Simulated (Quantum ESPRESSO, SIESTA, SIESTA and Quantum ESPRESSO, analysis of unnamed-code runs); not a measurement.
**AlN (P6_3mc):Ge_Al, a ladder of methods on one cell (SIESTA and Quantum ESPRESSO)**

We place the charge-transition levels of Ge_Al in AlN (P6_3mc) with atom-centred orbitals, then repeat the energies at other levels of method to see what holds. Model: a cell of 72 host atoms with 1 Al taken out and 1 Ge put in.

Calculated with SIESTA and Quantum ESPRESSO; SIESTA numerical-orbital DFT, PBEsol, DZP basis, PseudoDojo 0.4.1 potentials converted to PSML; charged supercells in a uniform background, point-charge correction with alignment at far sites.

## (1) The starting structure

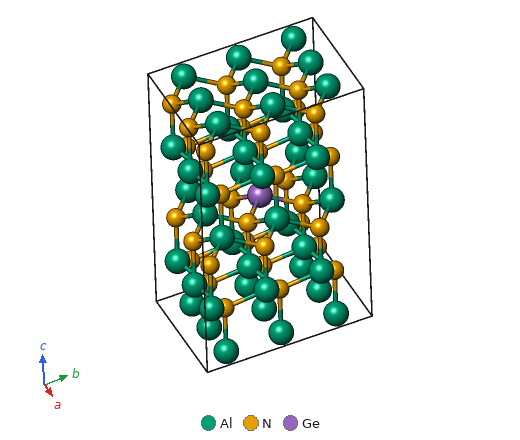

The cell as given, slightly off an axis (aluminium teal, nitrogen orange, germanium purple). Some periodic images of atoms are drawn too.

The cell holds 72 atoms: 35 Al, 36 N and 1 Ge. Its edges and angles: a = 9.367 Å, b = 9.367 Å, c = 10.011 Å, α = 90.0°, β = 90.0°, γ = 120.0°. It derives from AlN (space group P6_3mc). Nearest the centre at fractional (0.444, 0.556, 0.500): Ge34 at 0.00 Å, N11 at 1.90 Å, N43 at 1.90 Å, N35 at 1.90 Å, N40 at 1.91 Å, Al33 at 3.08 Å, Al37 at 3.08 Å, Al9 at 3.08 Å.

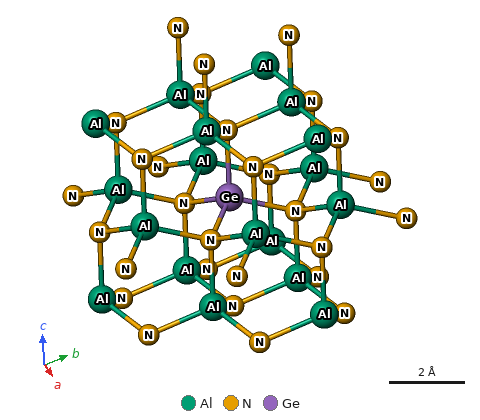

The atoms within 5 Å of the centre.

Structure file:

```xyz
72
Lattice="9.3671 0.0000 0.0000 -4.6835 8.1121 0.0000 0.0000 0.0000 10.0108" Properties=species:S:1:pos:R:3 pbc="T T T"
Al    1.5612    0.9013    2.4990
Al    0.0000    1.8027    5.0017
N     1.5612    0.9013    4.4083
N     0.0000    1.8027    1.9056
Al    1.5612    0.9013    7.5044
Al    0.0000    1.8027   10.0071
N     1.5612    0.9013    9.4138
N     0.0000    1.8027    6.9110
Al    0.0000    3.6054    2.4990
Al   -1.5612    4.5067    5.0017
N     0.0000    3.6054    4.4083
N    -1.5612    4.5067    1.9056
Al    0.0000    3.6054    7.5044
Al   -1.5612    4.5067   10.0071
N     0.0000    3.6054    9.4138
N    -1.5612    4.5067    6.9110
Al   -1.5612    6.3094    2.4990
Al   -3.1224    7.2108    5.0017
N    -1.5612    6.3094    4.4083
N    -3.1224    7.2108    1.9056
Al   -1.5612    6.3094    7.5044
Al   -3.1224    7.2108   10.0071
N    -1.5612    6.3094    9.4138
N    -3.1224    7.2108    6.9110
Al    4.6835    0.9013    2.4990
Al    3.1224    1.8027    5.0017
N     4.6835    0.9013    4.4083
N     3.1223    1.8027    1.9056
Al    4.6835    0.9013    7.5044
Al    3.1224    1.8027   10.0071
N     4.6835    0.9013    9.4138
N     3.1223    1.8027    6.9110
Al    3.1223    3.6054    2.4990
Ge    1.5612    4.5067    5.0017
N     3.1223    3.6054    4.4083
N     1.5612    4.5067    1.9056
Al    3.1223    3.6054    7.5044
Al    1.5612    4.5067   10.0071
N     3.1223    3.6054    9.4138
N     1.5612    4.5067    6.9110
Al    1.5612    6.3094    2.4990
Al    0.0000    7.2107    5.0017
N     1.5612    6.3094    4.4083
N     0.0000    7.2108    1.9056
Al    1.5612    6.3094    7.5044
Al    0.0000    7.2107   10.0071
N     1.5612    6.3094    9.4138
N     0.0000    7.2108    6.9110
Al    7.8059    0.9013    2.4990
Al    6.2447    1.8027    5.0017
N     7.8059    0.9013    4.4083
N     6.2447    1.8027    1.9056
Al    7.8059    0.9013    7.5044
Al    6.2447    1.8027   10.0071
N     7.8059    0.9013    9.4138
N     6.2447    1.8027    6.9110
Al    6.2447    3.6054    2.4990
Al    4.6835    4.5067    5.0017
N     6.2447    3.6054    4.4083
N     4.6835    4.5067    1.9056
Al    6.2447    3.6054    7.5044
Al    4.6835    4.5067   10.0071
N     6.2447    3.6054    9.4138
N     4.6835    4.5067    6.9110
Al    4.6835    6.3094    2.4990
Al    3.1223    7.2107    5.0017
N     4.6835    6.3094    4.4083
N     3.1223    7.2107    1.9056
Al    4.6835    6.3094    7.5044
Al    3.1223    7.2107   10.0071
N     4.6835    6.3094    9.4138
N     3.1223    7.2107    6.9110
```

The host's dielectric constants go in as inputs: (4.46, 4.46, 4.69) for the electrons alone, (8.01, 8.01, 9.50) with the ions, from a response run on this crystal (DFPT, PBEsol, Quantum ESPRESSO) at that run's own cell.

The cell's shortest repeat is 9.4 Å.

The primitive cell was relaxed at this level beforehand, to 42.26 Å³.

The defect-free supercell was relaxed beforehand, from displaced atoms: they ended at most 0.01 Å from the sites they started about, so the symmetric structure holds.

## (2) Band edges

Levels are counted from the valence top, which comes from the unit cell, dense mesh; the energy of the host comes from the defect-free supercell at the defects' own k-points, so that the host's part of the sampling error cancels.

File host.fdf:

```
SystemName                      AlN
SystemLabel                     host
NumberOfSpecies                 2
NumberOfAtoms                   4
%block ChemicalSpeciesLabel
  1   13 Al
  2    7 N
%endblock ChemicalSpeciesLabel
LatticeConstant                 1.0 Ang
%block LatticeVectors
     3.122353000    -0.000006000     0.000000000
    -1.561181000     2.704034000     0.000000000
     0.000000000     0.000000000     5.005415000
%endblock LatticeVectors
AtomicCoordinatesFormat         Fractional
%block AtomicCoordinatesAndAtomicSpecies
     0.666665682     0.333334566     0.499261899  1
     0.333334318     0.666665434     0.999261799  1
     0.666667319     0.333332717     0.880714386  2
     0.333332681     0.666667283     0.380714486  2
%endblock AtomicCoordinatesAndAtomicSpecies
%block kgrid.MonkhorstPack
   12   0   0  0.00
    0  12   0  0.00
    0   0   6  0.00
%endblock kgrid.MonkhorstPack
XC.Functional                   GGA
XC.Authors                      PBEsol
PAO.BasisSize                   DZP
PAO.EnergyShift                 0.005 Ry
Mesh.Cutoff                     300 Ry
OccupationFunction              FD
ElectronicTemperature           0.01 eV
MaxSCFIterations                150
SCF.MustConverge                true
SCF.Mixer.Method                Pulay
SCF.Mixer.Weight                0.2
SCF.Mixer.History               10
SCF.DM.Tolerance                1.0e-4
SCF.H.Tolerance                 1.0e-3 eV
WriteForces                     true
Charge.Mulliken                 end
```

Command:

```console
> OMP_NUM_THREADS=1 siesta host.fdf > host.out
```

Log:

```text
Version         : 5.4.2

                           ***********************
                           *  WELCOME TO SIESTA  *
                           ***********************

[...]
reinit: Reading from file host.fdf

reinit: -----------------------------------------------------------------------
reinit: System Name: AlN
reinit: -----------------------------------------------------------------------
reinit: System Label: host
reinit: -----------------------------------------------------------------------

initatom: Reading input for the pseudopotentials and atomic orbitals ----------
Species number:   1 Atomic number:   13 Label: Al
Species number:   2 Atomic number:    7 Label: N

[... pseudopotential checks and orbital generation ...]

prinput: Basis input

PAO.BasisType split

%block ChemicalSpeciesLabel
    1   13 Al                      # Species index, atomic number, species label
    2    7 N                       # Species index, atomic number, species label
%endblock ChemicalSpeciesLabel

%block PAO.Basis                 # Define Basis set
# WARNING: This information might be incomplete!
[...]
(Free)E + p*V (eV/cell)     -693.9155
Target enthalpy (eV/cell)     -693.9241
[...]
siesta: Final energy (eV):
siesta:  Band Struct. =    -214.954278
siesta:       Kinetic =     440.615374
siesta:       Hartree =     152.955617
siesta:         Exch. =    -206.292368
siesta:         Corr. =     -22.097524
siesta:   Exch.-corr. =    -228.389891
siesta:  Ion-electron =    -712.026078
siesta:       Ion-ion =    -347.079087
siesta:         Total =    -693.924066
siesta:         Fermi =      -6.458092
[...]
siesta: Stress tensor (static) (eV/Ang**3):
siesta:    -0.000547    0.000008   -0.000000
siesta:     0.000008   -0.000538    0.000000
siesta:    -0.000000    0.000000    0.000479
[...]
siesta: Cell volume =         42.260415 Ang**3
[...]
siesta: Pressure (static):
siesta:                Solid            Molecule  Units
siesta:           0.00000220          0.00000216  Ry/Bohr**3
siesta:           0.00020212          0.00019799  eV/Ang**3
siesta:           0.32382565          0.31720938  kBar
[...]
mulliken: Qtot =       16.000

Mulliken Atomic Populations:
Atom #   charge [q] valence [e]  Species
     1     0.213177    2.786823  Al
     2     0.213178    2.786822  Al
     3    -0.213178    5.213178  N
     4    -0.213178    5.213178  N
 Total     0.000000

Job completed
```

Wall time 37 s (1 MPI rank of Intel Xeon 6975P-C (Granite Rapids), shared host); peak memory 0.26 GiB.

The gap at this level is 4.15 eV.

Test of the sampling: at one point at (¼, ¼, ¼) the host's energy lies 16 meV an atom below its value on the primitive cell's dense mesh, close enough for the relaxations, while formation energies at this sampling may be off by a tenth of an eV or more.

(Continued in part 2 of 4.)

[Logs are printed without paths, hosts, clocks, repeated set-up lines and the standing remarks that a program may print on its own settings, such as how far it seeks lower states.]

[Hosts, paths, dates, database ids (printed as entryN), source tags and the programs' standing remarks are cut or masked in the printed files.]

[For some hosts the program warned that the k-mesh of the response run may be too coarse for force constants and the static dielectric constant; such warnings are not shown here.]

[Charge tables in the logs are Mulliken or Hirshfeld populations, whose sizes and signs can differ; where basis functions stand at a vacancy, SIESTA counts their charge against the missing atom's valence.]

[In relaxation paths of CP2K, step 0 can be the structure after the first move, since the trajectory file begins there, and the last row can be the final structure solved once more.]

[This study's Quantum ESPRESSO runs used version 7.5.]
